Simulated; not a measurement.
# ClGaH₅NOSi: single points with varied inputs

Aim: run ClGaH₅NOSi under a spread of inputs, and see what each costs and gives.

The runs use an electronic-structure code, Gaussian basis; the settings change from run to run.

## Step 1: The relaxed structure

The geometry comes from an earlier relaxation with PBE0-D4 in a triple-zeta def2 set; it is a stationary point, not always the lowest conformer.

SMILES `[NH2][Ga]([Cl])[O][SiH3]`, 10 atoms, charge 0, spin multiplicity 1.

Atoms are counted from 1 here; the program's logs count them from 0.

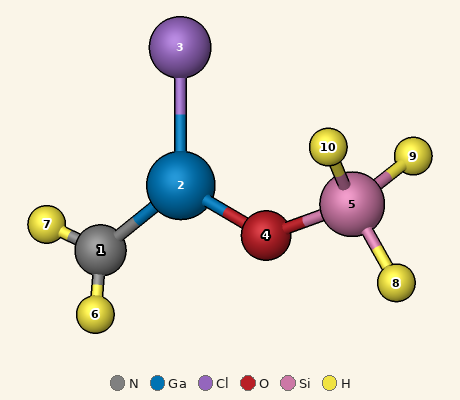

The geometry (nitrogen grey, gallium blue, chlorine purple, oxygen red, silicon pink, hydrogen yellow); atoms are numbered from 1 in the order of the file.

## Step 2: PBE-QIDH/aug-cc-pVTZ

Set apart from the defaults: high accuracy.

Contents of in.yaml:

```yaml
crystal:
  periodic: [false, false, false]
  atoms:
    - {symbol: N, position_ang: [-0.200299, -0.013342, -2.599556]}
    - {symbol: Ga, position_ang: [0.443134, -0.235525, -0.941408]}
    - {symbol: Cl, position_ang: [2.325742, -1.168415, -0.587799]}
    - {symbol: O, position_ang: [-0.518367, 0.257789, 0.456250]}
    - {symbol: Si, position_ang: [-0.374173, 0.202170, 2.084688]}
    - {symbol: H, position_ang: [-1.019025, 0.541223, -2.781207]}
    - {symbol: H, position_ang: [0.367035, -0.157191, -3.416317]}
    - {symbol: H, position_ang: [-1.586946, 0.824010, 2.675491]}
    - {symbol: H, position_ang: [-0.264840, -1.201870, 2.566582]}
    - {symbol: H, position_ang: [0.827750, 0.951171, 2.543287]}
basis:
  gaussian: {orbitals: aug-cc-pVTZ}
hamiltonian: {xc: {name: PBE-QIDH}}
accuracy: high
output: {forces: true}
```

On the command line:

```
$ dft run in.yaml --threads 2 --pin off --events-out ev --progress --plain --max-ram 20480MiB --backend cuda --devices 0, --max-vram 18GiB
```

The program printed, shortened:

```text
Functional definition: PBE-QIDH
  name "PBE-QIDH"
  cite "Brémond, Sancho-García, Pérez-Jiménez & Adamo, J. Chem. Phys. 141, 031101 (2014) doi:10.1063/1.4890314"
  cite "Perdew, Burke & Ernzerhof, Phys. Rev. Lett. 77, 3865 (1996) doi:10.1103/PhysRevLett.77.3865"
[...]
5627 factors; integrals over basis functions are off by at most 4.2e-9 eV
[...]
mean field -76361.93633715 eV, -2806.2494004108 hartree, gradient 4.9e-8 eV, S^2 0.000000; 0 other end points of the search recorded, 0 dependent functions left out
21 core orbitals not correlated: weight in the atoms' cores, before any rotation towards them, 1.000 or more for the frozen orbitals, at most 0.000 for the correlated occupied ones
reference -76361.93633999 eV, -2806.2494005153 hartree; 20, 20 occupied and 325, 325 virtual orbitals, 5627 factors
second order -29.12900239 eV of doubles, -0.00000000 eV of singles
[...]
Total energy: -76371.64600746 eV, -2806.6062242130 hartree
Atom 0 at    -0.200299    -0.013342    -2.599556 Å, force     0.058039     0.056803     0.050619 eV/Å
Atom 1 at     0.443134    -0.235525    -0.941408 Å, force    -0.115013     0.026144     0.084757 eV/Å
Atom 2 at     2.325742    -1.168415    -0.587799 Å, force    -0.136568     0.072161    -0.035120 eV/Å
Atom 3 at    -0.518367     0.257789     0.456250 Å, force     0.183118    -0.089712    -0.319705 eV/Å
Atom 4 at    -0.374173     0.202170     2.084688 Å, force    -0.022660     0.013121     0.217657 eV/Å
Atom 5 at    -1.019025     0.541223    -2.781207 Å, force     0.170699    -0.116521    -0.003974 eV/Å
Atom 6 at     0.367035    -0.157191    -3.416317 Å, force    -0.144695     0.042018     0.131133 eV/Å
Atom 7 at    -1.586946     0.824010     2.675491 Å, force     0.101966    -0.051420    -0.041225 eV/Å
Atom 8 at    -0.264840    -1.201870     2.566582 Å, force    -0.006229     0.104169    -0.042944 eV/Å
Atom 9 at     0.827750     0.951171     2.543287 Å, force    -0.088656    -0.056762    -0.041197 eV/Å
Dipole moment:    -0.170428     0.170450    -0.391418 e Å
```

Run time: 16 s. Hardware: 1 × H100 (card shared with other runs) with 2 threads, shared host; peak host memory 4.8 GiB.

Largest force 0.379 eV/Å, dipole 2.21 D.

## Step 3: revPBE/x2c-TZVPPall

This run has a grid of angular degree 11.

in.yaml, as its differences from that of step 2:

```diff
@@ -14,5 +14,3 @@
 basis:
-  gaussian: {orbitals: aug-cc-pVTZ}
-hamiltonian: {xc: {name: PBE-QIDH}}
-accuracy: high
-output: {forces: true}
+  gaussian: {orbitals: x2c-TZVPPall, final_grid: {core_spheres: 5, valence_spheres: 4, degree: 11}}
+hamiltonian: {xc: {name: revPBE}}
```

On the command line:

```
$ dft run in.yaml --threads 2 --pin off --events-out ev --progress --plain --max-ram 20480MiB --backend cpu
```

The program printed:

```text
Functional definition: revPBE
  name "revPBE"
  cite "Zhang & Yang, Phys. Rev. Lett. 80, 890 (1998) doi:10.1103/PhysRevLett.80.890"
  cite "Perdew, Burke & Ernzerhof, Phys. Rev. Lett. 77, 3865 (1996) doi:10.1103/PhysRevLett.77.3865"
  parameter kappa = 1.245
  parameter beta = 0.06672455060314922
  exchange = pbe_x(kappa = kappa, mu = beta*pi^2/3)
  correlation = pbe_c(beta = beta)
1562 factors; their error is unknown
mean field evaluation 1: about -76951.7908 eV, gradient 1.0e2 eV
mean field evaluation 2: about -76855.6222 eV, gradient 2.2e2 eV
mean field evaluation 4: about -76968.2188 eV, gradient 2.9e1 eV
mean field evaluation 8: about -76969.7249 eV, gradient 2.3e-1 eV
mean field evaluation 16: about -76969.6792 eV, gradient 4.0e-4 eV
mean field -76969.67915743 eV, -2828.5835371132 hartree, gradient 2.0e-5 eV, S^2 0.000000; 0 other end points of the search recorded, 0 dependent functions left out
reference -76969.67920831 eV, -2828.5835389829 hartree; 41, 41 occupied and 223, 223 virtual orbitals, 1562 factors
Total energy: -76969.67920831 eV, -2828.5835389829 hartree
Relativity: scalar
```

Run time: 3.1 s. Hardware: 2 threads, shared host.

## Step 4: r2SCAN50/6-31G*

in.yaml, as its differences from that of step 3:

```diff
@@ -14,3 +14,4 @@
 basis:
-  gaussian: {orbitals: x2c-TZVPPall, final_grid: {core_spheres: 5, valence_spheres: 4, degree: 11}}
-hamiltonian: {xc: {name: revPBE}}
+  gaussian: {orbitals: "6-31G*"}
+hamiltonian: {xc: {name: r2SCAN50}}
+output: {forces: true}
```

Launched as before.

The program printed, shortened:

```text
Functional definition: r2SCAN50
  name "r2SCAN50"
  cite "Bursch, Neugebauer, Ehlert & Grimme, J. Chem. Phys. 156, 134105 (2022) doi:10.1063/5.0086040"
  cite "Furness, Kaplan, Ning, Perdew & Sun, J. Phys. Chem. Lett. 11, 8208 (2020) doi:10.1021/acs.jpclett.0c02405"
  cite "Furness, Kaplan, Ning, Perdew & Sun, J. Phys. Chem. Lett. 11, 9248 (2020) doi:10.1021/acs.jpclett.0c03077"
  parent r2scan
[...]
1063 factors; integrals over basis functions are off by at most 1.1e-3 eV
[...]
mean field -76385.60999863 eV, -2807.1193914235 hartree, gradient 3.3e-5 eV, S^2 0.000000; 0 other end points of the search recorded, 0 dependent functions left out
[...]
reference -76385.61000825 eV, -2807.1193917772 hartree; 41, 41 occupied and 72, 72 virtual orbitals, 1063 factors
Total energy: -76385.61000825 eV, -2807.1193917772 hartree
Atom 0 at    -0.200299    -0.013342    -2.599556 Å, force     0.107241     0.041843     0.073616 eV/Å
Atom 1 at     0.443134    -0.235525    -0.941408 Å, force    -0.259696     0.087903     0.017869 eV/Å
Atom 2 at     2.325742    -1.168415    -0.587799 Å, force    -0.125774     0.069316    -0.036117 eV/Å
Atom 3 at    -0.518367     0.257789     0.456250 Å, force     0.206139    -0.093111    -0.288399 eV/Å
Atom 4 at    -0.374173     0.202170     2.084688 Å, force     0.005021    -0.007896     0.108350 eV/Å
Atom 5 at    -1.019025     0.541223    -2.781207 Å, force     0.209535    -0.138455     0.056067 eV/Å
Atom 6 at     0.367035    -0.157191    -3.416317 Å, force    -0.144930     0.038697     0.198802 eV/Å
Atom 7 at    -1.586946     0.824010     2.675491 Å, force     0.188978    -0.094367    -0.047357 eV/Å
Atom 8 at    -0.264840    -1.201870     2.566582 Å, force    -0.015800     0.199718    -0.042877 eV/Å
Atom 9 at     0.827750     0.951171     2.543287 Å, force    -0.170714    -0.103647    -0.039955 eV/Å
Dipole moment:    -0.186256     0.200785    -0.406751 e Å
```

It took 6.5 s on 2 threads, shared host.

Largest force 0.367 eV/Å, dipole 2.36 D.

## Step 5: SVWN5/ANO-RCC-VTZP

This run has atoms shaken by 0.03 Å, the search for lower states set to light.

Contents of in.yaml:

```yaml
crystal:
  periodic: [false, false, false]
  atoms:
    - {symbol: N, position_ang: [-0.193180, 0.016269, -2.563070]}
    - {symbol: Ga, position_ang: [0.374501, -0.229757, -0.931170]}
    - {symbol: Cl, position_ang: [2.335537, -1.142960, -0.574004]}
    - {symbol: O, position_ang: [-0.497199, 0.276879, 0.435659]}
    - {symbol: Si, position_ang: [-0.414508, 0.202988, 2.109374]}
    - {symbol: H, position_ang: [-1.013532, 0.571854, -2.746450]}
    - {symbol: H, position_ang: [0.335010, -0.149234, -3.409654]}
    - {symbol: H, position_ang: [-1.588865, 0.827211, 2.698815]}
    - {symbol: H, position_ang: [-0.259565, -1.207984, 2.562501]}
    - {symbol: H, position_ang: [0.901792, 0.979726, 2.514114]}
basis:
  gaussian: {orbitals: ANO-RCC-VTZP}
hamiltonian: {xc: {name: SVWN5}}
scf: {lower_state_search: light}
output: {forces: true}
```

The command is unchanged.

The program printed, shortened:

```text
Functional definition: SVWN5
  name "SVWN5"
  cite "Dirac, Proc. Camb. Phil. Soc. 26, 376 (1930) doi:10.1017/S0305004100016108"
  cite "Slater, Phys. Rev. 81, 385 (1951) doi:10.1103/PhysRev.81.385"
  cite "Vosko, Wilk & Nusair, Can. J. Phys. 58, 1200 (1980) doi:10.1139/p80-159"
[...]
1854 factors; their error is unknown
[...]
mean field -76793.29064095 eV, -2822.1013786931 hartree, gradient 3.3e-5 eV, S^2 0.000000; 0 other end points of the search recorded, 0 dependent functions left out
[...]
reference -76793.29070686 eV, -2822.1013811152 hartree; 41, 41 occupied and 200, 200 virtual orbitals, 1854 factors
Total energy: -76793.29070686 eV, -2822.1013811152 hartree
Relativity: scalar
Atom 0 at    -0.193180     0.016269    -2.563070 Å, force    -0.168525     0.019137    -0.517024 eV/Å
Atom 1 at     0.374501    -0.229757    -0.931170 Å, force     1.909214    -0.775079    -0.277852 eV/Å
Atom 2 at     2.335537    -1.142960    -0.574004 Å, force    -0.922458     0.368793    -0.165967 eV/Å
Atom 3 at    -0.497199     0.276879     0.435659 Å, force    -0.998028     0.311151     1.865432 eV/Å
Atom 4 at    -0.414508     0.202988     2.109374 Å, force     2.031362     0.358936    -1.008576 eV/Å
Atom 5 at    -1.013532     0.571854    -2.746450 Å, force    -0.382616     0.196754     0.034171 eV/Å
Atom 6 at     0.335010    -0.149234    -3.409654 Å, force     0.269745    -0.147393     0.025602 eV/Å
Atom 7 at    -1.588865     0.827211     2.698815 Å, force    -0.577866     0.280261     0.159550 eV/Å
Atom 8 at    -0.259565    -1.207984     2.562501 Å, force    -0.108328    -0.081097     0.028948 eV/Å
Atom 9 at     0.901792     0.979726     2.514114 Å, force    -1.052500    -0.531462    -0.144283 eV/Å
Dipole moment:    -0.396674     0.185981    -0.324702 e Å
```

It took 8.5 s on 2 threads, shared host.

Largest force 2.296 eV/Å, dipole 2.62 D.

## Step 6: r2SCAN0/def2-mTZVPP

Options: a grid of angular degree 23, a point charge of 0.50 e beside it, relativity set to none, the search for lower states set to full.

Contents of in.yaml:

```yaml
crystal:
  periodic: [false, false, false]
  atoms:
    - {symbol: N, position_ang: [-0.200299, -0.013342, -2.599556]}
    - {symbol: Ga, position_ang: [0.443134, -0.235525, -0.941408]}
    - {symbol: Cl, position_ang: [2.325742, -1.168415, -0.587799]}
    - {symbol: O, position_ang: [-0.518367, 0.257789, 0.456250]}
    - {symbol: Si, position_ang: [-0.374173, 0.202170, 2.084688]}
    - {symbol: H, position_ang: [-1.019025, 0.541223, -2.781207]}
    - {symbol: H, position_ang: [0.367035, -0.157191, -3.416317]}
    - {symbol: H, position_ang: [-1.586946, 0.824010, 2.675491]}
    - {symbol: H, position_ang: [-0.264840, -1.201870, 2.566582]}
    - {symbol: H, position_ang: [0.827750, 0.951171, 2.543287]}
basis:
  gaussian: {orbitals: def2-mTZVPP, final_grid: {core_spheres: 8, valence_spheres: 7, degree: 23}, point_charges: [{charge: 0.50, position_ang: [5.760, -0.807, -0.384]}]}
hamiltonian: {xc: {name: r2SCAN0}, pseudopotentials: {relativity: none}}
scf: {lower_state_search: full}
```

Same command.

The program printed, shortened:

```text
Functional definition: r2SCAN0
  name "r2SCAN0"
  cite "Bursch, Neugebauer, Ehlert & Grimme, J. Chem. Phys. 156, 134105 (2022) doi:10.1063/5.0086040"
  cite "Furness, Kaplan, Ning, Perdew & Sun, J. Phys. Chem. Lett. 11, 8208 (2020) doi:10.1021/acs.jpclett.0c02405"
  cite "Furness, Kaplan, Ning, Perdew & Sun, J. Phys. Chem. Lett. 11, 9248 (2020) doi:10.1021/acs.jpclett.0c03077"
  parent r2scan
[...]
1538 factors; their error is unknown
[...]
mean field -76397.75260043 eV, -2807.5656238093 hartree, gradient 2.4e-5 eV, S^2 0.000000; 0 other end points of the search recorded, 0 dependent functions left out
reference -76397.75261210 eV, -2807.5656242380 hartree; 41, 41 occupied and 122, 122 virtual orbitals, 1538 factors
Total energy: -76397.75261210 eV, -2807.5656242380 hartree
```

It took 3.6 s on 2 threads, shared host.

[end of part 1 of 2]

Hardware used for the timed runs behind this: 2 threads (processor not recorded), plus one NVIDIA H100 GPU for 2 of the runs. Some GPUs were shared, and the program was a development build.
